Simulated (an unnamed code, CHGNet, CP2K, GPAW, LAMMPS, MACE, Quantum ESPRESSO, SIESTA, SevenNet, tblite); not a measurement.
**Other levels on liquid Al2O3 at 2500 K (95 atoms)**

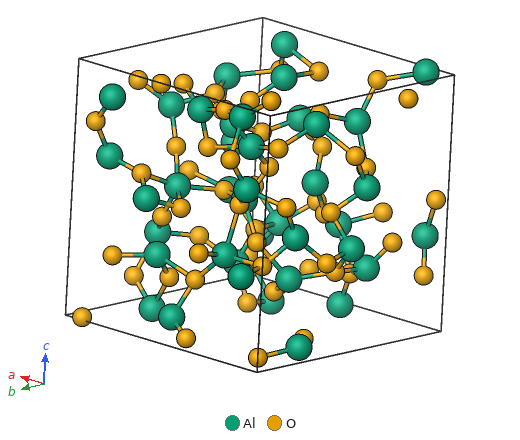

The cell (aluminium teal, oxygen orange). Bonds to atoms that aren't drawn are left out. Some periodic images of atoms are drawn too.

Density of this cell: 2.81 g/cm³. The cell holds 95 atoms: 38 Al and 57 O. Cell: a = 10.461 Å, b = 10.461 Å, c = 10.461 Å, α = 90.0°, β = 90.0°, γ = 90.0°. 95 atoms (38 Al, 57 O) placed at random at 2.81 g/cm³, melted at 4500 K for 20 ps at fixed volume with the Morse and Coulomb pair potential with partial charges (Pedone, Malavasi, Menziani, Cormack and Segre, J. Phys. Chem. B 110, 11780 (2006)). Snapshot at the end of a hold of 20 ps at 2500 K and fixed volume.

Geometry: as built.

The reference, a calculation:

* method: Kohn-Sham DFT, PBE, SSSP efficiency 1.3.0 pseudopotentials, plane waves (Quantum ESPRESSO 7.5); sssp-pbe-1.3.0-efficiency, cutoffs 60/480 Ry, Γ point
* r.m.s. force component: 2.806 eV/Å
* longest force: 14.18 eV/Å
* pressure: 4.765 GPa
* gap (highest filled to lowest empty level): 1.41 eV
* time: 3.1 min on 4 MPI ranks of Arm Neoverse V2, shared host
* CPU time: 12 min

Runs, in no order:
A. SIESTA PBE, DZP, shift 0.01 Ry, mesh 500 Ry: Kohn-Sham DFT, PBE, PseudoDojo 0.4.1 norm-conserving pseudopotentials (converted to PSML), numerical atomic orbitals (DZP), diagonalisation
B. CHGNet r2SCAN potential: machine-learned interatomic potential CHGNet r2SCAN, trained on r2SCAN plane-wave data
C. MACE MPA-0 medium potential: machine-learned interatomic potential MACE MPA-0 medium, trained on PBE(+U) plane-wave data
D. QE PBE, sssp-1.3.0-efficiency, 35/280 Ry: Kohn-Sham DFT, PBE, SSSP efficiency 1.3.0 pseudopotentials, plane waves

**Question.** Rank the runs by how far their forces lie from the reference's, least first.

D, C, A, B.

```csv
run,"Δ force, r.m.s. (meV/Å)",share of r.m.s. force (%),CPU time
"D. QE PBE, sssp-1.3.0-efficiency, 35/280 Ry",10.0,0.357,6.2 min
C. MACE MPA-0 medium potential,139,4.95,-
"A. SIESTA PBE, DZP, shift 0.01 Ry, mesh 500 Ry",214,7.64,-
B. CHGNet r2SCAN potential,594,21.2,-
```

Machine-learned potentials mimic data converged in k, so the reference's own k-point error enters their differences. The network of bonds at the start is that of the classical potential that made the cell, and needn't be the one that DFT or experiment would give. The electronic-structure runs sample only Γ, in a cell whose shortest periodic width is 10 Å.

[Logs are printed without paths, hosts, clocks, repeated set-up lines and the standing remarks that a program may print on its own settings, such as how far it seeks lower states.]

[Hosts, paths, dates, database ids (printed as entryN), source tags and the programs' standing remarks are cut or masked in the printed files.]
